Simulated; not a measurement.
# CH6OSi (SMILES CO[SiH3]): energies and forces away from the minimum

Aim: displace all atoms at random from the minimum and see how well density functionals give the CCSD(T) energy and forces there.

Method: single points with forces in def2-TZVPP; program: unnamed code, Gaussian basis.

Levels: PBE-D4, r2SCAN-D4, PBE0-D4, wB97M-V, Hartree-Fock, MP2, CCSD, CCSD(T). Each coordinate is moved by a Gaussian draw of the width named (0.7 of it for atoms other than hydrogen): 0.02, 0.09, 0.12, 0.09 Å.

Correlated methods freeze the cores.

6 further runs of the same task are left out: 6 set aside as unsound or not needed.

### 1 Starting geometry

9 atoms, charge 0, spin multiplicity 1.

Atoms are counted from 1 here; the program's logs count them from 0.

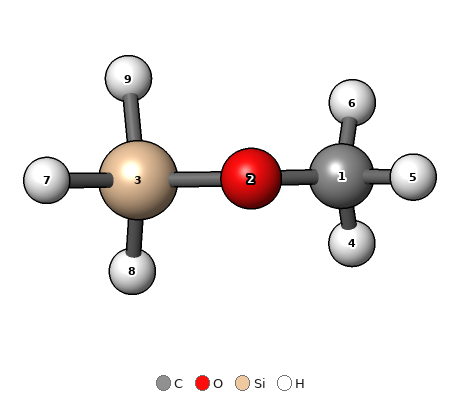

Start geometry, drawn with carbon grey, oxygen red, silicon light orange, hydrogen white; atoms are numbered from 1 in the order of the file.

Geometry (Å):

```csv
atom,x (Å),y (Å),z (Å)
C1,-0.3940,0.9549,-0.7665
O2,0.6529,0.1385,-0.5225
Si3,0.4782,-0.9812,0.6813
H4,-1.2544,0.4424,-1.0879
H5,-0.1669,1.6584,-1.6206
H6,-0.6740,1.6379,0.0925
H7,1.7876,-1.7709,0.8032
H8,-0.5927,-1.8624,0.3863
H9,0.2517,-0.2640,2.0172
```

### 2 A first relaxation in a small basis

Input file pre/in.yaml:

```yaml
crystal:
  periodic: [false, false, false]
  atoms:
    - {symbol: C, position_ang: [-0.394000, 0.954900, -0.766500]}
    - {symbol: O, position_ang: [0.652900, 0.138500, -0.522500]}
    - {symbol: Si, position_ang: [0.478200, -0.981200, 0.681300]}
    - {symbol: H, position_ang: [-1.254400, 0.442400, -1.087900]}
    - {symbol: H, position_ang: [-0.166900, 1.658400, -1.620600]}
    - {symbol: H, position_ang: [-0.674000, 1.637900, 0.092500]}
    - {symbol: H, position_ang: [1.787600, -1.770900, 0.803200]}
    - {symbol: H, position_ang: [-0.592700, -1.862400, 0.386300]}
    - {symbol: H, position_ang: [0.251700, -0.264000, 2.017200]}
basis:
  gaussian: {orbitals: def2-SVP}
hamiltonian: {xc: pbe, dispersion: d4}
relax: {f_tol: 0.03, max_steps: 250}
```

The command line of these runs was not kept.

The log in pre was not kept; the run's report gives a total energy of -11046.922356 eV.

It took 3.2 s on 2 threads, shared host; peak memory 0.14 GiB.

Distances of close pairs at the start and the end, largest changes first:

```csv
bond,before (Å),after (Å),change (Å)
Si3–H8,1.418,1.510,+0.092
C1–O2,1.350,1.414,+0.064
C1–H4,1.052,1.115,+0.064
Si3–H7,1.534,1.498,-0.036
O2–Si3,1.653,1.681,+0.028
Si3–H9,1.533,1.510,-0.023
C1–H5,1.130,1.109,-0.021
C1–H6,1.133,1.115,-0.017
```

### 3 Finding the minimum

Input file relax/in.yaml:

```yaml
crystal:
  periodic: [false, false, false]
  atoms:
    - {symbol: C, position_ang: [-0.414504, 1.022198, -0.810733]}
    - {symbol: O, position_ang: [0.646577, 0.143860, -0.490227]}
    - {symbol: Si, position_ang: [0.513452, -1.001386, 0.733709]}
    - {symbol: H, position_ang: [-1.332541, 0.476710, -1.133170]}
    - {symbol: H, position_ang: [-0.093952, 1.672935, -1.649594]}
    - {symbol: H, position_ang: [-0.691407, 1.680748, 0.045923]}
    - {symbol: H, position_ang: [1.818792, -1.735659, 0.756968]}
    - {symbol: H, position_ang: [-0.619822, -1.960567, 0.460349]}
    - {symbol: H, position_ang: [0.261806, -0.345238, 2.069774]}
basis:
  gaussian: {orbitals: def2-TZVP}
hamiltonian: {xc: pbe0, dispersion: d4}
relax: {f_tol: 0.005, max_steps: 200}
```

Output, cut to the lines that bear on the results:

```text
Functional definition: PBE0
  name "PBE0"
  cite "Adamo & Barone, J. Chem. Phys. 110, 6158 (1999) doi:10.1063/1.478522"
  cite "Perdew, Burke & Ernzerhof, Phys. Rev. Lett. 77, 3865 (1996) doi:10.1103/PhysRevLett.77.3865"
  parent pbe
[...]
863 factors; their error is unknown
[...]
mean field -11054.49016751 eV, -406.2450206535 hartree, gradient 3.7e-5 eV, S^2 0.000000; 0 other end points of the search recorded, 0 dependent functions left out
[...]
reference -11054.49019874 eV, -406.2450218012 hartree; 17, 17 occupied and 118, 118 virtual orbitals, 863 factors
relax step   1: F+E_penalty+E_count = -11054.59828200 eV  Δ(F+E_penalty+E_count) = +0.000e0 eV  max|allowed force component| = 6.957e-1 eV/Å  Δτ_max = 0.0000 Å  (25 SCF iters, accepted)
[...]
relax step   5: F+E_penalty+E_count = -11054.65004904 eV  Δ(F+E_penalty+E_count) = -2.822e-4 eV  max|allowed force component| = 5.337e-3 eV/Å  Δτ_max = 0.0054 Å  (30 SCF iters, accepted)
[...]
relax step   6: F+E_penalty+E_count = -11054.65005145 eV  Δ(F+E_penalty+E_count) = -2.412e-6 eV  max|allowed force component| = 1.196e-3 eV/Å  Δτ_max = 0.0009 Å  (20 SCF iters, accepted)
863 factors; their error is unknown
[...]
mean field -11054.54125772 eV, -406.2468981842 hartree, gradient 6.3e-6 eV, S^2 0.000000; 1 other end points of the search recorded, 0 dependent functions left out
[...]
reference -11054.54128844 eV, -406.2468993129 hartree; 17, 17 occupied and 118, 118 virtual orbitals, 863 factors
Total energy: -11054.65008216 eV, -406.2508974086 hartree
Atom 0 at    -0.416024     1.012396    -0.799684 Å, force    -0.001093     0.001196    -0.000190 eV/Å
Atom 1 at     0.634774     0.131975    -0.477790 Å, force     0.000057    -0.000378    -0.000645 eV/Å
Atom 2 at     0.510537    -0.985905     0.718470 Å, force    -0.001098     0.000449     0.000390 eV/Å
Atom 3 at    -1.314307     0.468408    -1.115024 Å, force     0.000259    -0.000254    -0.000106 eV/Å
Atom 4 at    -0.089800     1.647799    -1.624617 Å, force     0.000379    -0.000186     0.000187 eV/Å
Atom 5 at    -0.677675     1.654078     0.050031 Å, force     0.000453    -0.000140     0.000271 eV/Å
Atom 6 at     1.799339    -1.713902     0.749064 Å, force    -0.000624     0.000044     0.000367 eV/Å
Atom 7 at    -0.611732    -1.929046     0.449655 Å, force     0.000912    -0.000819    -0.000289 eV/Å
Atom 8 at     0.253290    -0.332201     2.032894 Å, force     0.000753     0.000088     0.000016 eV/Å
Dipole moment:    -0.203496     0.106678     0.002065 e Å
```

Wall time 8 s (2 threads, shared host); peak memory 0.24 GiB.

Step by step:

```csv
step,energy from step 1 (eV),largest force component (eV/Å)
1,0.0000,0.6957
2,-0.0423,0.4536
3,-0.0514,0.0629
4,-0.0515,0.0500
5,-0.0518,0.0053
6,-0.0518,0.0012
```

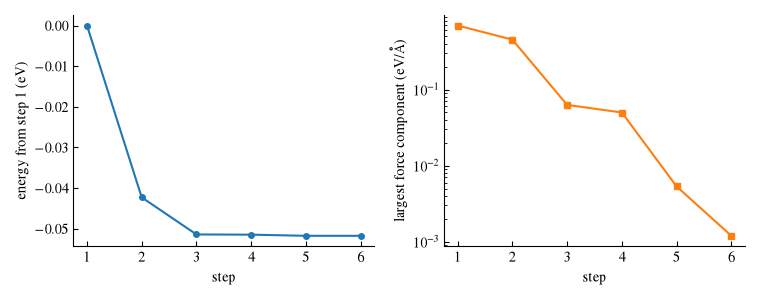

Energy and largest force along the relaxation.

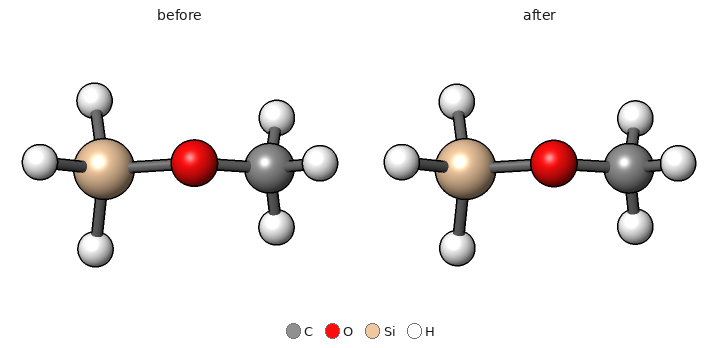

The geometry before (left) and after (right).

Close pairs (by a distance rule), those that changed most:

```csv
bond,before (Å),after (Å),change (Å)
O2–Si3,1.681,1.642,-0.039
Si3–H8,1.510,1.490,-0.019
Si3–H9,1.510,1.490,-0.019
C1–H4,1.115,1.096,-0.019
C1–H6,1.115,1.096,-0.019
C1–H5,1.109,1.091,-0.018
Si3–H7,1.498,1.481,-0.017
C1–O2,1.414,1.408,-0.006
```

### 4 The minimum at every level

Input file min-pbe-tzvpp/in.yaml:

```yaml
crystal:
  periodic: [false, false, false]
  atoms:
    - {symbol: C, position_ang: [-0.416024, 1.012396, -0.799684]}
    - {symbol: O, position_ang: [0.634774, 0.131975, -0.477790]}
    - {symbol: Si, position_ang: [0.510537, -0.985905, 0.718470]}
    - {symbol: H, position_ang: [-1.314307, 0.468408, -1.115024]}
    - {symbol: H, position_ang: [-0.089800, 1.647799, -1.624617]}
    - {symbol: H, position_ang: [-0.677675, 1.654078, 0.050031]}
    - {symbol: H, position_ang: [1.799339, -1.713902, 0.749064]}
    - {symbol: H, position_ang: [-0.611732, -1.929046, 0.449655]}
    - {symbol: H, position_ang: [0.253290, -0.332201, 2.032894]}
basis:
  gaussian: {orbitals: def2-TZVPP}
hamiltonian: {xc: pbe, dispersion: d4}
```

min-r2scan-tzvpp/in.yaml differs from min-pbe-tzvpp/in.yaml so:

```diff
-hamiltonian: {xc: pbe, dispersion: d4}
+hamiltonian: {xc: r2scan, dispersion: d4}
```

min-pbe0-tzvpp/in.yaml:

```diff
-hamiltonian: {xc: pbe, dispersion: d4}
+hamiltonian: {xc: pbe0, dispersion: d4}
```

min-b3lyp-tzvpp/in.yaml:

```diff
-hamiltonian: {xc: pbe, dispersion: d4}
+hamiltonian: {xc: {name: B3LYP}, dispersion: d4}
```

min-wb97mv-tzvpp/in.yaml:

```diff
-hamiltonian: {xc: pbe, dispersion: d4}
+hamiltonian: {xc: {name: wB97M-V}}
```

min-ccsdt-tzvpp/in.yaml:

```diff
-hamiltonian: {xc: pbe, dispersion: d4}
+correlation: {method: ccsd_t}
```

min-pbe-tzvpp printed:

```text
Functional definition: PBE
  name "PBE"
[... 2 set-up lines as earlier in the session ...]
  parameter kappa = 0.804
  parameter beta = 0.06672455060314922
  exchange = pbe_x(kappa = kappa, mu = beta*pi^2/3)
  correlation = pbe_c(beta = beta)
973 factors; their error is unknown
mean field evaluation 1: about -11046.0908 eV, gradient 6.1e1 eV
mean field evaluation 2: about -11018.1151 eV, gradient 1.3e2 eV
mean field evaluation 4: about -11053.3101 eV, gradient 1.0e1 eV
mean field evaluation 8: about -11053.5051 eV, gradient 1.2e-1 eV
mean field evaluation 16: about -11053.4771 eV, gradient 1.1e-4 eV
mean field -11053.47712509 eV, -406.2077920313 hartree, gradient 1.2e-5 eV, S^2 0.000000; 0 other end points of the search recorded, 0 dependent functions left out
reference -11053.47716668 eV, -406.2077935597 hartree; 17, 17 occupied and 171, 171 virtual orbitals, 973 factors
Total energy: -11053.60780384 eV, -406.2125943868 hartree
```

Log of min-r2scan-tzvpp:

```text
Functional definition: r2SCAN
  name "r2SCAN"
  cite "Furness, Kaplan, Ning, Perdew & Sun, J. Phys. Chem. Lett. 11, 8208 (2020) doi:10.1021/acs.jpclett.0c02405"
  cite "Furness, Kaplan, Ning, Perdew & Sun, J. Phys. Chem. Lett. 11, 9248 (2020) doi:10.1021/acs.jpclett.0c03077"
  parent r2scan
  parameter k0 = 0.174
  parameter k1 = 0.065
  parameter a1 = 4.9479
  exchange = r2scan_x(k0 = k0, k1 = k1, a1 = a1)
  correlation = r2scan_c
973 factors; their error is unknown
mean field evaluation 1: about -11053.1974 eV, gradient 5.5e1 eV
mean field evaluation 2: about -11038.9152 eV, gradient 1.0e2 eV
mean field evaluation 4: about -11059.0421 eV, gradient 6.0e0 eV
mean field evaluation 8: about -11059.1145 eV, gradient 6.5e-2 eV
mean field evaluation 16: about -11059.0854 eV, gradient 6.6e-5 eV
mean field -11059.08540293 eV, -406.4138924404 hartree, gradient 6.6e-5 eV, S^2 0.000000; 0 other end points of the search recorded, 0 dependent functions left out
reference -11059.08541541 eV, -406.4138928989 hartree; 17, 17 occupied and 171, 171 virtual orbitals, 973 factors
Total energy: -11059.11701687 eV, -406.4150542312 hartree
```

Log of min-pbe0-tzvpp, cut to the lines that bear on the results:

```text
[... 5 set-up lines as earlier in the session ...]
  parameter a = 0.25
[... 2 set-up lines as earlier in the session ...]
  exchange = (1 - a)*pbe_x(kappa = kappa, mu = beta*pi^2/3) + a*exact_x
[... 1 set-up line as earlier in the session ...]
976 factors; their error is unknown
mean field evaluation 1: about -11050.1225 eV, gradient 4.8e1 eV
mean field evaluation 2: about -11044.1946 eV, gradient 7.4e1 eV
mean field evaluation 4: about -11054.5456 eV, gradient 3.3e0 eV
mean field evaluation 8: about -11054.5673 eV, gradient 1.7e-2 eV
mean field evaluation 16: about -11054.5819 eV, gradient 2.7e-5 eV
mean field -11054.58191007 eV, -406.2483921302 hartree, gradient 2.7e-5 eV, S^2 0.000000; 0 other end points of the search recorded, 0 dependent functions left out
reference -11054.58194088 eV, -406.2483932624 hartree; 17, 17 occupied and 171, 171 virtual orbitals, 976 factors
Total energy: -11054.69073460 eV, -406.2523913581 hartree
```

Log of min-b3lyp-tzvpp, cut to the lines that bear on the results:

```text
Functional definition: B3LYP
  name "B3LYP"
  cite "Stephens, Devlin, Chabalowski & Frisch, J. Phys. Chem. 98, 11623 (1994) doi:10.1021/j100096a001"
  cite "Becke, Phys. Rev. A 38, 3098 (1988) doi:10.1103/PhysRevA.38.3098"
  cite "Lee, Yang & Parr, Phys. Rev. B 37, 785 (1988) doi:10.1103/PhysRevB.37.785"
  cite "Vosko, Wilk & Nusair, Can. J. Phys. 58, 1200 (1980) doi:10.1139/p80-159"
[...]
976 factors; their error is unknown
[...]
mean field -11062.46256743 eV, -406.5380009466 hartree, gradient 2.8e-5 eV, S^2 0.000000; 0 other end points of the search recorded, 0 dependent functions left out
reference -11062.46282775 eV, -406.5380105133 hartree; 17, 17 occupied and 171, 171 virtual orbitals, 976 factors
Total energy: -11062.67302852 eV, -406.5457352490 hartree
```

Log of min-wb97mv-tzvpp, cut to the lines that bear on the results:

```text
Functional definition: wB97M-V
  name "wB97M-V"
  cite "Mardirossian & Head-Gordon, J. Chem. Phys. 144, 214110 (2016) doi:10.1063/1.4952647"
  cite "Becke, J. Chem. Phys. 107, 8554 (1997) doi:10.1063/1.475007"
  cite "Vydrov & Van Voorhis, J. Chem. Phys. 133, 244103 (2010) doi:10.1063/1.3521275"
  # Of w^i u^j: cxij and so on, Table III.
[...]
  gx(w, u) = 1 - cx + cx01*u + cx10*w
  gss(w, u) = css00 + css04*u^4 + css10*w + css20*w^2 + css43*w^4*u^3
  gos(w, u) = cos00 + cos10*w + (cos20 + cos21*u)*w^2 + (cos60 + cos61*u)*w^6
[...]
      + integral(e_c_pw_mod_opposite_spin*gos(b97_w_opposite, b97_u_opposite)) + vv10(b, c)
976 factors; their error is unknown
244 factors; integrals over basis functions are off by at most 1.2e-5 eV
[...]
mean field -11059.45818795 eV, -406.4275920372 hartree, gradient 7.0e-5 eV, S^2 0.000000; 0 other end points of the search recorded, 0 dependent functions left out
reference -11059.45823714 eV, -406.4275938449 hartree; 17, 17 occupied and 171, 171 virtual orbitals, 976 factors
Total energy: -11059.45823714 eV, -406.4275938449 hartree
```

Output in min-ccsdt-tzvpp, cut to the lines that bear on the results:

```text
Functional definition: HF
  name "HF"
  cite "Fock, Z. Phys. 61, 126 (1930) doi:10.1007/BF01340294"
[... 1 set-up line as earlier in the session ...]
[...]
1086 factors; integrals over basis functions are off by at most 8.5e-4 eV
[...]
mean field -11027.21415493 eV, -405.2426456794 hartree, gradient 2.0e-6 eV, S^2 0.000000; 0 other end points of the search recorded, 0 dependent functions left out
7 core orbitals not correlated: weight in the atoms' cores, before any rotation towards them, 1.000 or more for the frozen orbitals, at most 0.000 for the correlated occupied ones
reference -11027.21415493 eV, -405.2426456794 hartree; 10, 10 occupied and 171, 171 virtual orbitals, 1086 factors
second order -14.80074043 eV of doubles, -0.00000000 eV of singles
cycle   1  -15.31867867 eV  change   -5.2e-1 eV  update   8.4e-2
[...]
cycle   9  -15.80658888 eV  change   -9.7e-6 eV  update   1.2e-5
perturbative correction -0.52601401 eV, -0.0193306582 hartree
Total energy: -11043.54675781 eV, -405.8428577648 hartree
```

Times: 0.95 s (min-pbe-tzvpp), 1.6 s (min-r2scan-tzvpp), 1.3 s (min-pbe0-tzvpp), 1.3 s (min-b3lyp-tzvpp), 3.4 s (min-wb97mv-tzvpp), 13 s (min-ccsdt-tzvpp) on 2 threads, shared host; peak memory 2.1 GiB.

(Part 1 of 2 ends here.)
